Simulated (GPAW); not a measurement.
# Li K-edge XANES of LiMoO2 (R-3m), part 3 of 3

Aim: the dependence of the Li K near-edge features of LiMoO2 (R-3m) on volume.

GPAW 26.7.0; X-ray absorption from dipole matrix elements to empty bands, plane-wave PAW LDA.

So far. Step 4 (Spectrum with XCH, Li atom 4): The total-energy difference is 56.90 eV. One term is added: -3.34 eV, since the hole is spin-paired here and a spin-polarised one costs that much less in the free atom (computed apart). The photon energy is then 53.56 eV. The tabulated edge of the element is 54.7 eV. The functional leaves an error in such absolute values: in the free atom LDA prices this hole 1.0 eV below PBE (computed apart), and PBE is itself good to a few eV.

## Step 7: Reference energy of the supercell

Level of this step: plane-wave PAW DFT, LDA, self-consistent field (GPAW).

The cell and mesh change for the next run, so it gets a reference energy of its own.

The cell differs from the one that the last finished run ended in (a 5.367 → 5.593 Å, b 5.367 → 5.593 Å, c 6.040 → 6.294 Å).

scf.py reads:

```python
import numpy as np
from ase import Atoms
from ase.parallel import parprint, paropen
from gpaw import GPAW, PW, FermiDirac, Mixer, MixerDif, setup_paths
from gpaw.test import gen
setup_paths.insert(0, '.')
gen('Li', name='nch1s', xcname='LDA', corehole=(1, 0, 0), write_xml=True)
from gpaw.mpi import world
world.barrier()

atoms = Atoms('Mo4O8Li4',
    cell=[[5.59338091, 0, 0],
     [2.79669046, -4.84400997, 0],
     [2.79669046, 1.61466999, -5.40280625]],
    scaled_positions=[[0, 0, 0],
     [0, 0.5, 0],
     [0.5, 0, 0],
     [0.5, 0.5, 0],
     [0.50721358, 0.24639321, 0.73917963],
     [0.50721358, 0.74639321, 0.73917963],
     [0.00721358, 0.24639321, 0.73917963],
     [0.00721358, 0.74639321, 0.73917963],
     [0.49278642, 0.75360679, 0.26082037],
     [0.49278642, 0.25360679, 0.26082037],
     [0.99278642, 0.75360679, 0.26082037],
     [0.99278642, 0.25360679, 0.26082037],
     [0, 0.5, 0.5],
     [0, 0, 0.5],
     [0.5, 0.5, 0.5],
     [0.5, 0, 0.5]],
    pbc=True)
atoms.calc = calc = GPAW(legacy_gpaw=True, mode=PW(500, force_complex_dtype=True), xc='LDA', setups={12: 'nch1s'},
    kpts={'size': (5, 5, 5), 'gamma': True}, occupations=FermiDirac(0.1),
    charge=0, mixer=Mixer(0.1, 5, 50), maxiter=150,
    convergence={'density': 0.0001, 'eigenstates': 1e-6}, txt='scf.txt')
energy = atoms.get_potential_energy() + calc.get_reference_energy()
ef = calc.get_fermi_level()
out = dict(energy=energy, fermi=ef, forces=atoms.get_forces().tolist())
parprint(f'all-electron energy {energy:.4f} eV, Fermi level {ef:.4f} eV')
ev = np.array([[calc.get_eigenvalues(k, s) for k in range(len(calc.get_ibz_k_points()))] for s in range(calc.get_number_of_spins())])
out['homo'], out['lumo'], out['counts'] = ev[ev < ef].max(), ev[ev > ef].min(), sorted(set((ev < ef).sum((0, 2)).tolist()))
out['filled'] = (ev[:, 0] < ef).sum(1).tolist()
import json
with paropen('out.json', 'w') as f:
    json.dump(out, f)
```

The run is started by

```
> OMP_NUM_THREADS=1 mpirun -n 4 gpaw python scf.py
```

Numbers of over 12 decimals in the logs are rounded to 6 here.

What it wrote:

```text
Input parameters:
  convergence: {density: 0.0001,
                eigenstates: 1e-06}
  kpts: {gamma: True,
         size: (5, 5, 5)}
  maxiter: 150
  mixer: {backend: pulay,
          beta: 0.1,
          method: separate,
          nmaxold: 5,
          weight: 50}
  mode: {ecut: 500.0,
         force_complex_dtype: True,
         name: pw}
  occupations: {fixmagmom: False,
                name: fermi-dirac,
[...]
2s(1) :    -0.105610     0.995217
*s    :     0.894390
2p(0) :    -0.041382     0.995581
*p    :     0.958618
*d    :     0.000000
--------------------------------

Diagonalizing with gridspacing h=0.050

state   all-electron     PAW
-------------------------------
2s:      -0.105610    -0.105589
2p:      -0.041382    -0.041286
*d:                    0.026692
*f:                    0.061621
-------------------------------
all-electron energy -457235.0910 eV, Fermi level 9.1842 eV
[key lines of the parts left out:]
Converged after 17 iterations.
Dipole moment: (-0.000000, -0.000000, 0.000000) |e|*Ang
Free energy:   -134.211486
Fermi level: 9.18422
```

Elapsed: 2.7 min, on 4 MPI ranks of Arm Neoverse V1, shared host; peak memory 0.39 GiB.

Reference energy: -457235.091 eV with the cores included.

## Step 8: Spectrum with XCH, Li atom 4

Shorter bonds are expected to push antibonding states and scattering resonances up, and longer ones down; the cell is scaled to test that.

Changed against the first core-hole run: volume scale from 1 to 1.03.

xas.py reads:

```python
import numpy as np
from ase import Atoms
from ase.parallel import parprint, paropen
from gpaw import GPAW, PW, FermiDirac, Mixer, MixerDif, setup_paths
from gpaw.test import gen
setup_paths.insert(0, '.')
gen('Li', name='fch1s', xcname='LDA', corehole=(1, 0, 1), write_xml=True)
from gpaw.mpi import world
world.barrier()

atoms = Atoms('Mo4O8Li4',
    cell=[[5.59338091, 0, 0],
     [2.79669046, -4.84400997, 0],
     [2.79669046, 1.61466999, -5.40280625]],
    scaled_positions=[[0, 0, 0],
     [0, 0.5, 0],
     [0.5, 0, 0],
     [0.5, 0.5, 0],
     [0.50721358, 0.24639321, 0.73917963],
     [0.50721358, 0.74639321, 0.73917963],
     [0.00721358, 0.24639321, 0.73917963],
     [0.00721358, 0.74639321, 0.73917963],
     [0.49278642, 0.75360679, 0.26082037],
     [0.49278642, 0.25360679, 0.26082037],
     [0.99278642, 0.75360679, 0.26082037],
     [0.99278642, 0.25360679, 0.26082037],
     [0, 0.5, 0.5],
     [0, 0, 0.5],
     [0.5, 0.5, 0.5],
     [0.5, 0, 0.5]],
    pbc=True)
atoms.calc = calc = GPAW(legacy_gpaw=True, mode=PW(500, force_complex_dtype=True), xc='LDA', setups={12: 'fch1s'},
    kpts={'size': (5, 5, 5), 'gamma': True}, occupations=FermiDirac(0.1),
    charge=-1, mixer=Mixer(0.1, 5, 50), maxiter=150,
    convergence={'density': 0.0001, 'eigenstates': 1e-6}, txt='scf.txt')
energy = atoms.get_potential_energy() + calc.get_reference_energy()
ef = calc.get_fermi_level()
out = dict(energy=energy, fermi=ef, forces=atoms.get_forces().tolist())
parprint(f'all-electron energy {energy:.4f} eV, Fermi level {ef:.4f} eV')
ev = np.array([[calc.get_eigenvalues(k, s) for k in range(len(calc.get_ibz_k_points()))] for s in range(calc.get_number_of_spins())])
out['homo'], out['lumo'], out['counts'] = ev[ev < ef].max(), ev[ev > ef].min(), sorted(set((ev < ef).sum((0, 2)).tolist()))
out['filled'] = (ev[:, 0] < ef).sum(1).tolist()

from ase.units import Ha
from gpaw.xas import dipole_matrix_elements
nb = int(calc.get_number_of_electrons() / 2) + 110
top, nb = nb, nb + 8 + nb // 12
nscf = calc.fixed_density(kpts={'size': (7, 7, 7), 'gamma': True}, nbands=nb,
    convergence={'bands': top, 'eigenstates': 5e-3}, maxiter=60, txt='nscf.txt')
cell = atoms.cell.array
ops = [cell.T @ U.T @ np.linalg.inv(cell.T) for U in nscf.wfs.kd.symmetry.op_scc]
E = np.arange(-6, 34, 0.1)
fwhm = np.interp(E, [4, 25], [0.9, 3.5])
Y, X, zero, highest = 0, 0, 1e9, 1e9
for spin in range(nscf.get_number_of_spins()):
    wfs = nscf.wfs
    mine = wfs.bd.get_slice()  # this rank's bands
    A = dipole_matrix_elements(wfs.setups[12])
    eps = np.zeros((wfs.kd.nibzkpts, nb))
    d = np.zeros((3, A.shape[1], wfs.kd.nibzkpts, nb), complex)
    for kpt in wfs.kpt_u:
        if kpt.s == spin and 12 in kpt.P_ani:
            eps[kpt.k, mine] = kpt.eps_n * Ha
            d[:, :, kpt.k, mine] = (kpt.weight * wfs.nspins / 2) ** 0.5 * np.inner(A, kpt.P_ani[12])
    world.sum(eps)
    world.sum(d)
    T = np.einsum('amkn,bmkn->abkn', d, d.conj()).real
    T = sum(np.einsum('ai,ijkn,bj->abkn', R, T, R) for R in ops) / len(ops)
    empty = eps > ef
    zero, highest = min(zero, eps[empty].min()), min(highest, eps[:, top - 1].min())
    lines = [(eps, T, empty)] if spin == 0 else lines + [(eps, T, empty)]
for eps, T, empty in lines:
    f = np.einsum('aakn->akn', T).reshape(3, -1)
    x = eps.ravel() - zero
    w = np.interp(x, E, fwhm) / 2.35482
    g = np.exp(-0.5 * ((E[:, None] - x) / w) ** 2) / (w * (2 * np.pi) ** 0.5)
    Y = Y + (f * empty.ravel()) @ g.T
    X = X + (f * ~empty.ravel()) @ g.T
out.update(E=E.round(2).tolist(), xas=Y.tolist(), xes=X.tolist(), zero=zero, valid=highest - zero, nk=len(eps), nb=nb)
for i in range(0, len(E), 10):
    parprint(f'{E[i]:7.2f}', *(f'{v:10.3e}' for v in Y[:, i]))
import json
with paropen('out.json', 'w') as f:
    json.dump(out, f)
```

The run is started by

```
> OMP_NUM_THREADS=1 mpirun -n 4 gpaw python xas.py
```

What it wrote:

```text
Input parameters:
  charge: -1
  convergence: {density: 0.0001,
                eigenstates: 1e-06}
  kpts: {gamma: True,
         size: (5, 5, 5)}
  maxiter: 150
  mixer: {backend: pulay,
          beta: 0.1,
          method: separate,
          nmaxold: 5,
          weight: 50}
  mode: {ecut: 500.0,
         force_complex_dtype: True,
         name: pw}
  occupations: {fixmagmom: False,
[...]
*p    :     0.626952
*d    :     0.000000
--------------------------------

Diagonalizing with gridspacing h=0.050

state   all-electron     PAW
-------------------------------
2s:      -0.451969    -0.451984
2p:      -0.373048    -0.373160
*d:                   -0.093511
*f:                   -0.020693
-------------------------------
all-electron energy -457178.1615 eV, Fermi level 9.9184 eV
[...]
32.00  1.181e-03  1.181e-03  8.512e-04
  33.00  9.704e-04  9.704e-04  9.039e-04
[key lines of the parts left out:]
Converged after 17 iterations.
Dipole moment: (-0.000000, -0.000000, 0.000000) |e|*Ang
Free energy:   -144.684338
Fermi level: 9.91841
```

Elapsed: 13 min, on 4 MPI ranks; peak memory 1.2 GiB.

| E (eV) | first run | this run |
| --- | --- | --- |
| -2.0 | 0.00 | 0.00 |
| -1.0 | 0.00 | 0.00 |
| 0.0 | 0.03 | 0.03 |
| 1.0 | 0.08 | 0.10 |
| 2.0 | 0.97 | 1.03 |
| 3.0 | 0.58 | 0.47 |
| 4.0 | 0.29 | 0.37 |
| 5.0 | 1.49 | 1.74 |
| 6.0 | 2.92 | 2.99 |
| 7.0 | 3.07 | 3.21 |
| 8.0 | 2.91 | 2.67 |
| 9.0 | 1.21 | 1.04 |
| 10.0 | 0.75 | 0.78 |
| 11.0 | 1.12 | 1.24 |
| 12.0 | 1.42 | 1.35 |
| 13.0 | 0.85 | 0.72 |
| 14.0 | 0.48 | 0.45 |
| 15.0 | 0.40 | 0.37 |
| 16.0 | 0.32 | 0.30 |
| 17.0 | 0.29 | 0.29 |
| 18.0 | 0.30 | 0.31 |
| 19.0 | 0.33 | 0.34 |
| 20.0 | 0.35 | 0.36 |
| 21.0 | 0.35 | 0.36 |
| 22.0 | 0.33 | 0.33 |
| 23.0 | 0.30 | 0.30 |
| 24.0 | 0.28 | 0.29 |
| 25.0 | 0.28 | 0.30 |
| 26.0 | 0.32 | 0.35 |
| 27.0 | 0.38 | 0.42 |
| 28.0 | 0.45 | 0.49 |
| 29.0 | 0.49 | 0.51 |
| 30.0 | 0.48 | 0.47 |
| 31.0 | 0.43 | 0.41 |
| 32.0 | 0.36 | 0.35 |

Against the first run the r.m.s. difference is 8 %. The highest intensity below 16 eV goes from 7.5 eV (3.21) to 7.4 eV (3.32).

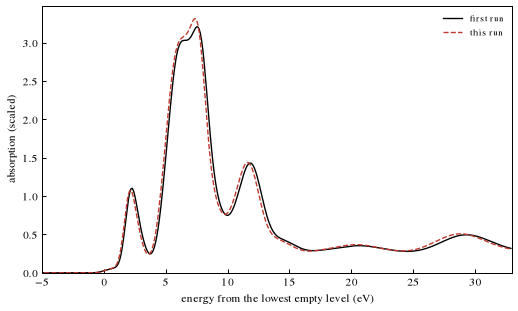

The effect of the change (volume scale from 1 to 1.03).

The photon energy of the zero moves by +0.02 eV.

## Step 9: Supercell without a hole, the energy reference

The cell changes for the next run, so it gets a reference energy of its own.

The cell differs from the one that the last finished run ended in (a 5.593 → 5.700 Å, b 5.593 → 5.700 Å, c 6.294 → 6.414 Å).

scf.py, as its differences from that of step 7:

```diff
@@ -11,5 +11,5 @@
 atoms = Atoms('Mo4O8Li4',
-    cell=[[5.59338091, 0, 0],
-     [2.79669046, -4.84400997, 0],
-     [2.79669046, 1.61466999, -5.40280625]],
+    cell=[[5.69994704, 0, 0],
+     [2.84997352, -4.93629894, 0],
+     [2.84997352, 1.64543298, -5.50574151]],
     scaled_positions=[[0, 0, 0],
```

The run is started by

```
> OMP_NUM_THREADS=1 mpirun -n 4 gpaw python scf.py
```

What it wrote:

```text
Input parameters:
  convergence: {density: 0.0001,
                eigenstates: 1e-06}
  kpts: {gamma: True,
         size: (5, 5, 5)}
  maxiter: 150
  mixer: {backend: pulay,
          beta: 0.1,
          method: separate,
          nmaxold: 5,
          weight: 50}
  mode: {ecut: 500.0,
         force_complex_dtype: True,
         name: pw}
  occupations: {fixmagmom: False,
                name: fermi-dirac,
[...]
warnings.warn(
<dir> UserWarning: Using symmetrized grid: (35,35,35).

  warnings.warn('Using symmetrized grid: ({},{},{}).\n'.format(*N_c))
<dir> UserWarning: Using symmetrized grid: (35,35,35).

  warnings.warn('Using symmetrized grid: ({},{},{}).\n'.format(*N_c))
<dir> UserWarning: Using symmetrized grid: (35,35,35).

  warnings.warn('Using symmetrized grid: ({},{},{}).\n'.format(*N_c))
all-electron energy -457233.9602 eV, Fermi level 8.3946 eV
[key lines of the parts left out:]
Converged after 16 iterations.
Dipole moment: (0.000000, -0.000000, -0.000000) |e|*Ang
Free energy:   -133.086361
Fermi level: 8.39465
```

Wall time 2.1 min (4 MPI ranks); peak memory 0.38 GiB; 8.3 min of CPU time.

Reference energy: -457233.960 eV with the cores included.

## Step 10: Spectrum with XCH, Li atom 4

Shorter bonds are expected to push antibonding states and scattering resonances up, and longer ones down; the cell is scaled to test that.

Changed against the first core-hole run: volume scale from 1 to 1.09.

xas.py, as its differences from that of step 8:

```diff
@@ -11,5 +11,5 @@
 atoms = Atoms('Mo4O8Li4',
-    cell=[[5.59338091, 0, 0],
-     [2.79669046, -4.84400997, 0],
-     [2.79669046, 1.61466999, -5.40280625]],
+    cell=[[5.69994704, 0, 0],
+     [2.84997352, -4.93629894, 0],
+     [2.84997352, 1.64543298, -5.50574151]],
     scaled_positions=[[0, 0, 0],
@@ -45,3 +45,3 @@
 from gpaw.xas import dipole_matrix_elements
-nb = int(calc.get_number_of_electrons() / 2) + 110
+nb = int(calc.get_number_of_electrons() / 2) + 115
 top, nb = nb, nb + 8 + nb // 12
```

The run is started by

```
> OMP_NUM_THREADS=1 mpirun -n 4 gpaw python xas.py
```

What it wrote:

```text
Input parameters:
  charge: -1
  convergence: {density: 0.0001,
                eigenstates: 1e-06}
  kpts: {gamma: True,
         size: (5, 5, 5)}
  maxiter: 150
  mixer: {backend: pulay,
          beta: 0.1,
          method: separate,
          nmaxold: 5,
          weight: 50}
  mode: {ecut: 500.0,
         force_complex_dtype: True,
         name: pw}
  occupations: {fixmagmom: False,
[...]
warnings.warn('Using symmetrized grid: ({},{},{}).\n'.format(*N_c))
<dir> UserWarning: Initial realspace grid (30,30,35) inconsistent with symmetries.
  warnings.warn(
<dir> UserWarning: Using symmetrized grid: (35,35,35).

  warnings.warn('Using symmetrized grid: ({},{},{}).\n'.format(*N_c))
all-electron energy -457176.9732 eV, Fermi level 9.1012 eV
[...]
32.00  1.023e-03  1.023e-03  9.744e-04
  33.00  9.025e-04  9.025e-04  1.024e-03
[key lines of the parts left out:]
Converged after 16 iterations.
Dipole moment: (0.000000, -0.000000, -0.000000) |e|*Ang
Free energy:   -143.502878
Fermi level: 9.10122
```

Elapsed: 9.8 min, on 4 MPI ranks; peak memory 0.91 GiB.

| E (eV) | first run | this run |
| --- | --- | --- |
| -2.0 | 0.00 | 0.00 |
| -1.0 | 0.00 | 0.00 |
| 0.0 | 0.03 | 0.03 |
| 1.0 | 0.08 | 0.17 |
| 2.0 | 0.97 | 1.02 |
| 3.0 | 0.58 | 0.31 |
| 4.0 | 0.29 | 0.58 |
| 5.0 | 1.49 | 2.15 |
| 6.0 | 2.92 | 3.12 |
| 7.0 | 3.07 | 3.52 |
| 8.0 | 2.91 | 1.99 |
| 9.0 | 1.21 | 0.87 |
| 10.0 | 0.75 | 0.91 |
| 11.0 | 1.12 | 1.41 |
| 12.0 | 1.42 | 1.12 |
| 13.0 | 0.85 | 0.54 |
| 14.0 | 0.48 | 0.41 |
| 15.0 | 0.40 | 0.32 |
| 16.0 | 0.32 | 0.27 |
| 17.0 | 0.29 | 0.29 |
| 18.0 | 0.30 | 0.34 |
| 19.0 | 0.33 | 0.38 |
| 20.0 | 0.35 | 0.39 |
| 21.0 | 0.35 | 0.37 |
| 22.0 | 0.33 | 0.33 |
| 23.0 | 0.30 | 0.30 |
| 24.0 | 0.28 | 0.30 |
| 25.0 | 0.28 | 0.35 |
| 26.0 | 0.32 | 0.43 |
| 27.0 | 0.38 | 0.50 |
| 28.0 | 0.45 | 0.53 |
| 29.0 | 0.49 | 0.50 |
| 30.0 | 0.48 | 0.43 |
| 31.0 | 0.43 | 0.37 |
| 32.0 | 0.36 | 0.33 |

The scaled spectrum changes by 23 % r.m.s. A shift of -0.4 eV leaves 7 %. The highest intensity below 16 eV goes from 7.5 eV (3.21) to 7.1 eV (3.52).

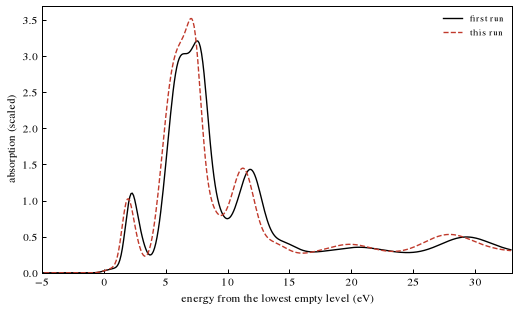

The effect of the change (volume scale from 1 to 1.09).

The photon energy of the zero moves by +0.08 eV.

## Step 11: The volumes side by side

| volume | nearest distance (Å) | shift of the zero (eV) | maximum 1 (eV above own zero) | maximum 2 (eV above own zero) | maximum 3 (eV above own zero) |
| --- | --- | --- | --- | --- | --- |
| 0.91 | 1.984 | -0.14 | 2.6 | 8.1 | 12.5 |
| 1 | 2.048 | +0.00 | 2.3 | 7.5 | 11.8 |
| 1.03 | 2.068 | +0.02 | 2.2 | 7.4 | 11.6 |
| 1.09 | 2.108 | +0.08 | 2.0 | 7.1 | 11.2 |

The curves, each shifted by its zero's change so that they share one photon-energy axis, counted from the zero at V × 1:

| E (eV) | V × 0.91 | V × 1 | V × 1.03 | V × 1.09 |
| --- | --- | --- | --- | --- |
| -2.0 | 0.00 | 0.00 | 0.00 | 0.00 |
| -1.0 | 0.00 | 0.00 | 0.00 | 0.00 |
| 0.0 | 0.03 | 0.03 | 0.03 | 0.02 |
| 1.0 | 0.06 | 0.08 | 0.10 | 0.13 |
| 2.0 | 0.76 | 0.97 | 1.01 | 1.02 |
| 3.0 | 0.85 | 0.58 | 0.49 | 0.35 |
| 4.0 | 0.28 | 0.29 | 0.35 | 0.50 |
| 5.0 | 0.92 | 1.49 | 1.69 | 2.01 |
| 6.0 | 2.65 | 2.92 | 2.98 | 3.09 |
| 7.0 | 2.88 | 3.07 | 3.20 | 3.49 |
| 8.0 | 2.87 | 2.91 | 2.72 | 2.19 |
| 9.0 | 1.89 | 1.21 | 1.06 | 0.90 |
| 10.0 | 0.81 | 0.75 | 0.78 | 0.88 |
| 11.0 | 0.82 | 1.12 | 1.22 | 1.39 |
| 12.0 | 1.32 | 1.42 | 1.36 | 1.17 |
| 13.0 | 1.22 | 0.85 | 0.73 | 0.57 |
| 14.0 | 0.65 | 0.48 | 0.45 | 0.41 |
| 15.0 | 0.45 | 0.40 | 0.37 | 0.32 |
| 16.0 | 0.39 | 0.32 | 0.30 | 0.27 |
| 17.0 | 0.32 | 0.29 | 0.29 | 0.29 |
| 18.0 | 0.30 | 0.30 | 0.31 | 0.33 |
| 19.0 | 0.31 | 0.33 | 0.34 | 0.37 |
| 20.0 | 0.31 | 0.35 | 0.36 | 0.39 |
| 21.0 | 0.32 | 0.35 | 0.36 | 0.37 |
| 22.0 | 0.31 | 0.33 | 0.33 | 0.33 |
| 23.0 | 0.29 | 0.30 | 0.30 | 0.30 |
| 24.0 | 0.27 | 0.28 | 0.29 | 0.30 |
| 25.0 | 0.27 | 0.28 | 0.30 | 0.35 |
| 26.0 | 0.27 | 0.32 | 0.35 | 0.42 |
| 27.0 | 0.28 | 0.38 | 0.42 | 0.50 |
| 28.0 | 0.33 | 0.45 | 0.49 | 0.53 |
| 29.0 | 0.39 | 0.49 | 0.51 | 0.50 |
| 30.0 | 0.44 | 0.48 | 0.47 | 0.44 |
| 31.0 | 0.45 | 0.43 | 0.41 | 0.37 |
| 32.0 | 0.42 | 0.36 | 0.35 | 0.33 |

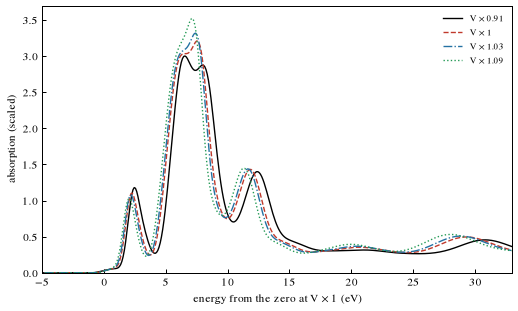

The edge at each volume, on one photon-energy scale.

## Step 12: Outcome

| Property | Result |
| --- | --- |
| absorber and edge | Li K, atom 4 of the ground-state input (counted from 1) |
| surroundings | 6 O at 2.05 Å (octahedral, site symmetry -3m) |
| highest intensity below 16 eV | 7.5 eV above the zero, height 3.21 |
| photon energy of the zero, with the added terms | 53.6 eV (raw 56.9 eV; LDA puts this hole about 1 eV below PBE, itself good to a few eV) |

From V × 0.91 to V × 1.09 the nearest distance grows by 0.123 Å and the zero moves by +0.23 eV. Above their own zero, the maxima move from 2.6 to 2.0 eV, from 8.1 to 7.1 eV and from 12.5 to 11.2 eV. The one highest in energy moves most, in the direction that the rule ΔE·R² ≈ constant for scattering resonances gives. The Li K edge of atom 4, with 6 O at 2.05 Å (octahedral, site symmetry -3m), has its highest intensity of the first 16 eV at 7.5 eV above the zero, near 61 eV in photon energy (LDA puts this hole about 1 eV below PBE, itself good to a few eV), 3.2 times the mean level of the first 20 eV (Gaussian full width 0.9 eV up to 4 eV, rising linearly to 3.5 eV at 25 eV). At the Li K edge of atom 4 polarisation matters most near 7.8 eV, where the curves differ by 3.9 on this scale. The primitive cell holds an odd number of electrons, so a spin-paired run has to come out metallic; that is right for a metal, but some such compounds are magnetic or distorted insulators. The holes are only 5.5 Å apart, so the shape is probably not converged with cell size; no larger cell was run here. The structure is a computed Materials Project entry and may be a hypothetical form.

[Banner, clock and machine lines of the logs are left out without a mark of their own.]

[Logs are printed without paths, hosts, clocks, repeated set-up lines and the standing remarks that a program may print on its own settings, such as how far it seeks lower states.]

[Hosts, paths, dates, database ids (printed as entryN), source tags and the programs' standing remarks are cut or masked in the printed files.]

[Lists of maxima count a maximum above −3 eV only where it reaches 4 % of the highest in the window and stands out from its surroundings by 2 % of it (1.5 % where it reaches 55 %); shoulders and weaker maxima are passed over, and of the rest the first, up to two pre-edge ones and the few strongest are named.]
